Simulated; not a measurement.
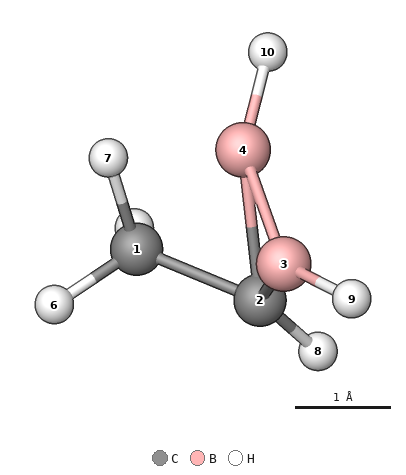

The starting structure (ball-and-stick view, seen at a tilt; atoms are numbered from 1 in the order of the input).

# Molecular dynamics of C2H6B2 (part 1 of 2)

System: C2H6B2.
Method: RKS revPBE-d3bj/def2-SVP.

The geometry comes from this level: PBE0-D4/def2-TZVP. Figures and captions count atoms from 1; the log counts them from 0 in places.

### Input
```yaml
crystal:
  periodic: [false, false, false]
  atoms:
    - {symbol: C, position_ang: [-0.731896, 0.557083, -0.517868]}
    - {symbol: C, position_ang: [-0.412606, -0.621000, 0.366067]}
    - {symbol: B, position_ang: [0.713105, -0.367014, 1.299518]}
    - {symbol: B, position_ang: [0.988586, 0.025756, -0.227694]}
    - {symbol: H, position_ang: [-1.126579, 0.327111, -1.506413]}
    - {symbol: H, position_ang: [-1.315488, 1.325121, -0.006844]}
    - {symbol: H, position_ang: [0.235005, 1.223539, -0.622244]}
    - {symbol: H, position_ang: [-0.997249, -1.513925, 0.171014]}
    - {symbol: H, position_ang: [1.135449, -0.869546, 2.285987]}
    - {symbol: H, position_ang: [1.594874, -0.138424, -1.238522]}
basis:
  gaussian: {orbitals: def2-SVP}
hamiltonian: {xc: {name: revPBE}, dispersion: d3bj}
md: {timestep: 2 fs, n_steps: 50, ensemble: nvt_langevin, temperature: 1000, initial_velocities: maxwell_boltzmann, friction: 0.01, seed: 979}
```

Launch command:
```bash
dft run in.yaml --threads 2 --pin off --events-out ev --progress --plain --max-ram 4352MiB
```

### Output
```
Functional definition: revPBE
  name "revPBE"
  cite "Zhang & Yang, Phys. Rev. Lett. 80, 890 (1998) doi:10.1103/PhysRevLett.80.890"
  cite "Perdew, Burke & Ernzerhof, Phys. Rev. Lett. 77, 3865 (1996) doi:10.1103/PhysRevLett.77.3865"
  parameter kappa = 1.245
  parameter beta = 0.06672455060314922
  exchange = pbe_x(kappa = kappa, mu = beta*pi^2/3)
  correlation = pbe_c(beta = beta)
972 factors; their error is unknown
mean field evaluation 1: about -3510.1573 eV, gradient 5.3e1 eV
mean field evaluation 2: about -3496.5752 eV, gradient 8.6e1 eV
mean field evaluation 4: about -3518.1037 eV, gradient 6.6e0 eV
mean field evaluation 8: about -3518.1904 eV, gradient 2.7e-1 eV
mean field evaluation 16: about -3518.1905 eV, gradient 1.2e-5 eV
mean field -3518.19053151 eV, -129.2911173176 hartree, gradient 1.2e-5 eV, S^2 0.000000; 0 other end points of the search recorded, 0 dependent functions left out
the calculation of the forces begins
reference -3518.19057325 eV, -129.2911188519 hartree; 14, 14 occupied and 72, 72 virtual orbitals, 972 factors
md step     0: t =     0.00 fs  T =   900.0 K  F+E_penalty+E_count = -3518.64489670 eV  E_kin = 1.163340 eV  (27 SCF iters)
these checks for a lower state are left out or cut short: starts, cluster_reference, orbital_swaps, neighbouring_geometries, increment
972 factors; their error is unknown
mean field -3517.89444086 eV, -129.2802361873 hartree, gradient 6.4e-6 eV, S^2 0.000000; 0 other end points of the search recorded, 0 dependent functions left out
the calculation of the forces begins
reference -3517.89448264 eV, -129.2802377225 hartree; 14, 14 occupied and 72, 72 virtual orbitals, 972 factors
md step     1: t =     2.00 fs  T =   738.0 K  F+E_penalty+E_count = -3518.34802783 eV  E_kin = 0.953879 eV  (29 SCF iters, 7 dispersion substeps)
[... from here on the SCF iterations and repeated set-up lines of each step are left out, up to the last step ...]
md step     2: t =     4.00 fs  T =   482.3 K  F+E_penalty+E_count = -3518.02521786 eV  E_kin = 0.623465 eV  (28 SCF iters, 7 dispersion substeps)
md step     3: t =     6.00 fs  T =   479.8 K  F+E_penalty+E_count = -3518.11024259 eV  E_kin = 0.620155 eV  (28 SCF iters, 7 dispersion substeps)
md step     4: t =     8.00 fs  T =   459.0 K  F+E_penalty+E_count = -3518.03560671 eV  E_kin = 0.593253 eV  (28 SCF iters, 7 dispersion substeps)
md step     5: t =    10.00 fs  T =   442.2 K  F+E_penalty+E_count = -3517.92420688 eV  E_kin = 0.571649 eV  (29 SCF iters, 7 dispersion substeps)
md step     6: t =    12.00 fs  T =   470.6 K  F+E_penalty+E_count = -3517.93178753 eV  E_kin = 0.608338 eV  (28 SCF iters, 7 dispersion substeps)
md step     7: t =    14.00 fs  T =   375.0 K  F+E_penalty+E_count = -3517.87578724 eV  E_kin = 0.484726 eV  (30 SCF iters, 7 dispersion substeps)
md step     8: t =    16.00 fs  T =   455.9 K  F+E_penalty+E_count = -3518.03724086 eV  E_kin = 0.589268 eV  (31 SCF iters, 7 dispersion substeps)
md step     9: t =    18.00 fs  T =   462.4 K  F+E_penalty+E_count = -3518.13952093 eV  E_kin = 0.597730 eV  (31 SCF iters, 7 dispersion substeps)
md step    10: t =    20.00 fs  T =   430.7 K  F+E_penalty+E_count = -3518.08493695 eV  E_kin = 0.556738 eV  (31 SCF iters, 7 dispersion substeps)
md step    11: t =    22.00 fs  T =   619.1 K  F+E_penalty+E_count = -3518.28724418 eV  E_kin = 0.800269 eV  (31 SCF iters, 7 dispersion substeps)
md step    12: t =    24.00 fs  T =   537.2 K  F+E_penalty+E_count = -3518.23973116 eV  E_kin = 0.694397 eV  (31 SCF iters, 7 dispersion substeps)
md step    13: t =    26.00 fs  T =   589.6 K  F+E_penalty+E_count = -3518.28355438 eV  E_kin = 0.762163 eV  (30 SCF iters, 7 dispersion substeps)
md step    14: t =    28.00 fs  T =   655.6 K  F+E_penalty+E_count = -3518.39669783 eV  E_kin = 0.847376 eV  (30 SCF iters, 7 dispersion substeps)
md step    15: t =    30.00 fs  T =   696.0 K  F+E_penalty+E_count = -3518.37681260 eV  E_kin = 0.899593 eV  (30 SCF iters, 7 dispersion substeps)
md step    16: t =    32.00 fs  T =   776.3 K  F+E_penalty+E_count = -3518.50235918 eV  E_kin = 1.003433 eV  (30 SCF iters, 7 dispersion substeps)
md step    17: t =    34.00 fs  T =   745.8 K  F+E_penalty+E_count = -3518.57877091 eV  E_kin = 0.963986 eV  (30 SCF iters, 7 dispersion substeps)
md step    18: t =    36.00 fs  T =  1111.3 K  F+E_penalty+E_count = -3518.93742403 eV  E_kin = 1.436420 eV  (28 SCF iters, 7 dispersion substeps)
md step    19: t =    38.00 fs  T =  1398.6 K  F+E_penalty+E_count = -3519.34227785 eV  E_kin = 1.807824 eV  (29 SCF iters, 7 dispersion substeps)
md step    20: t =    40.00 fs  T =  1633.8 K  F+E_penalty+E_count = -3519.54081829 eV  E_kin = 2.111895 eV  (30 SCF iters, 7 dispersion substeps)
md step    21: t =    42.00 fs  T =  1342.7 K  F+E_penalty+E_count = -3519.47035210 eV  E_kin = 1.735522 eV  (28 SCF iters, 7 dispersion substeps)
md step    22: t =    44.00 fs  T =  1051.5 K  F+E_penalty+E_count = -3518.95086321 eV  E_kin = 1.359208 eV  (30 SCF iters, 7 dispersion substeps)
md step    23: t =    46.00 fs  T =   699.1 K  F+E_penalty+E_count = -3518.54319572 eV  E_kin = 0.903682 eV  (30 SCF iters, 7 dispersion substeps)
md step    24: t =    48.00 fs  T =   533.5 K  F+E_penalty+E_count = -3518.40360846 eV  E_kin = 0.689619 eV  (31 SCF iters, 7 dispersion substeps)
md step    25: t =    50.00 fs  T =   620.9 K  F+E_penalty+E_count = -3518.41892256 eV  E_kin = 0.802613 eV  (31 SCF iters, 7 dispersion substeps)
md step    26: t =    52.00 fs  T =   926.8 K  F+E_penalty+E_count = -3518.80160918 eV  E_kin = 1.198009 eV  (31 SCF iters, 7 dispersion substeps)
md step    27: t =    54.00 fs  T =  1113.0 K  F+E_penalty+E_count = -3518.97837035 eV  E_kin = 1.438677 eV  (30 SCF iters, 7 dispersion substeps)
md step    28: t =    56.00 fs  T =  1021.6 K  F+E_penalty+E_count = -3518.79780347 eV  E_kin = 1.320478 eV  (30 SCF iters, 7 dispersion substeps)
md step    29: t =    58.00 fs  T =  1350.1 K  F+E_penalty+E_count = -3519.17149162 eV  E_kin = 1.745192 eV  (29 SCF iters, 7 dispersion substeps)
md step    30: t =    60.00 fs  T =  1401.2 K  F+E_penalty+E_count = -3519.34870967 eV  E_kin = 1.811153 eV  (30 SCF iters, 7 dispersion substeps)
md step    31: t =    62.00 fs  T =  1244.7 K  F+E_penalty+E_count = -3519.16802981 eV  E_kin = 1.608943 eV  (29 SCF iters, 7 dispersion substeps)
md step    32: t =    64.00 fs  T =  1071.0 K  F+E_penalty+E_count = -3518.89051028 eV  E_kin = 1.384326 eV  (29 SCF iters, 7 dispersion substeps)
md step    33: t =    66.00 fs  T =   870.7 K  F+E_penalty+E_count = -3518.60330349 eV  E_kin = 1.125424 eV  (30 SCF iters, 7 dispersion substeps)
md step    34: t =    68.00 fs  T =   714.4 K  F+E_penalty+E_count = -3518.46282176 eV  E_kin = 0.923483 eV  (29 SCF iters, 7 dispersion substeps)
md step    35: t =    70.00 fs  T =   677.3 K  F+E_penalty+E_count = -3518.44039629 eV  E_kin = 0.875506 eV  (30 SCF iters, 7 dispersion substeps)
md step    36: t =    72.00 fs  T =   727.7 K  F+E_penalty+E_count = -3518.51446492 eV  E_kin = 0.940569 eV  (30 SCF iters, 7 dispersion substeps)
md step    37: t =    74.00 fs  T =   806.7 K  F+E_penalty+E_count = -3518.54495780 eV  E_kin = 1.042758 eV  (29 SCF iters, 7 dispersion substeps)
md step    38: t =    76.00 fs  T =   903.4 K  F+E_penalty+E_count = -3518.62429527 eV  E_kin = 1.167759 eV  (30 SCF iters, 7 dispersion substeps)
md step    39: t =    78.00 fs  T =   966.4 K  F+E_penalty+E_count = -3518.76819028 eV  E_kin = 1.249177 eV  (30 SCF iters, 7 dispersion substeps)
md step    40: t =    80.00 fs  T =  1032.5 K  F+E_penalty+E_count = -3518.82298782 eV  E_kin = 1.334629 eV  (29 SCF iters, 7 dispersion substeps)
md step    41: t =    82.00 fs  T =   914.4 K  F+E_penalty+E_count = -3518.79509471 eV  E_kin = 1.181940 eV  (30 SCF iters, 7 dispersion substeps)
md step    42: t =    84.00 fs  T =   922.8 K  F+E_penalty+E_count = -3518.82814533 eV  E_kin = 1.192786 eV  (30 SCF iters, 7 dispersion substeps)
md step    43: t =    86.00 fs  T =   904.3 K  F+E_penalty+E_count = -3518.81157434 eV  E_kin = 1.168933 eV  (30 SCF iters, 7 dispersion substeps)
md step    44: t =    88.00 fs  T =   899.3 K  F+E_penalty+E_count = -3518.78613033 eV  E_kin = 1.162379 eV  (30 SCF iters, 7 dispersion substeps)
md step    45: t =    90.00 fs  T =  1042.1 K  F+E_penalty+E_count = -3518.88456355 eV  E_kin = 1.347024 eV  (30 SCF iters, 7 dispersion substeps)
md step    46: t =    92.00 fs  T =  1205.1 K  F+E_penalty+E_count = -3519.10167309 eV  E_kin = 1.557774 eV  (30 SCF iters, 7 dispersion substeps)
md step    47: t =    94.00 fs  T =  1201.0 K  F+E_penalty+E_count = -3519.17569944 eV  E_kin = 1.552472 eV  (29 SCF iters, 7 dispersion substeps)
md step    48: t =    96.00 fs  T =  1158.9 K  F+E_penalty+E_count = -3519.10294541 eV  E_kin = 1.497940 eV  (30 SCF iters, 7 dispersion substeps)
md step    49: t =    98.00 fs  T =  1229.9 K  F+E_penalty+E_count = -3519.14078368 eV  E_kin = 1.589818 eV  (30 SCF iters, 7 dispersion substeps)
these checks for a lower state are left out or cut short: starts, cluster_reference, orbital_swaps, neighbouring_geometries, increment
972 factors; their error is unknown
mean field -3518.62113254 eV, -129.3069416139 hartree, gradient 9.2e-6 eV, S^2 0.000000; 0 other end points of the search recorded, 0 dependent functions left out
the calculation of the forces begins
reference -3518.62117405 eV, -129.3069431391 hartree; 14, 14 occupied and 72, 72 virtual orbitals, 972 factors
972 factors; their error is unknown
mean field evaluation 416: about -3518.6646 eV, gradient 8.7e-2 eV
mean field -3518.62113254 eV, -129.3069416139 hartree, gradient 1.8e-5 eV, S^2 0.000000; 1 other end points of the search recorded, 0 dependent functions left out
the calculation of the forces begins
reference -3518.62117405 eV, -129.3069431391 hartree; 14, 14 occupied and 72, 72 virtual orbitals, 972 factors
md step    50: t =   100.00 fs  T =  1061.2 K  F+E_penalty+E_count = -3519.06154032 eV  E_kin = 1.371658 eV  (28 SCF iters, 7 dispersion substeps)
```

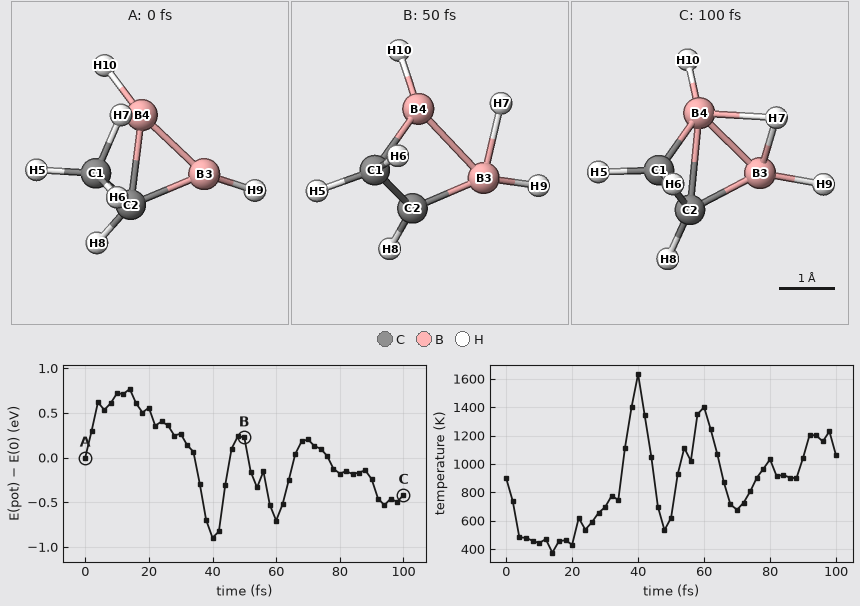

Frames of the molecular dynamics (ball-and-stick, seen at a tilt) above the curves, on which the letters mark them. The trajectory kept here has 51 frames over 100 fs. The temperature starts at 900 K, ranges from 375 to 1634 K and averages 1000 K over the second half. The potential energy ends 0.417 eV below its first value. After an unweighted best fit of the last frame on the first, the root-mean-square displacement is 0.62 Å, and H7 has moved furthest (1.67 Å).

Time and hardware: the run behind this (10 atoms in its input) needed 62 s (wall time) on 2 threads of Arm Neoverse V1. The host was shared, so the time is rough. The program was a development build.
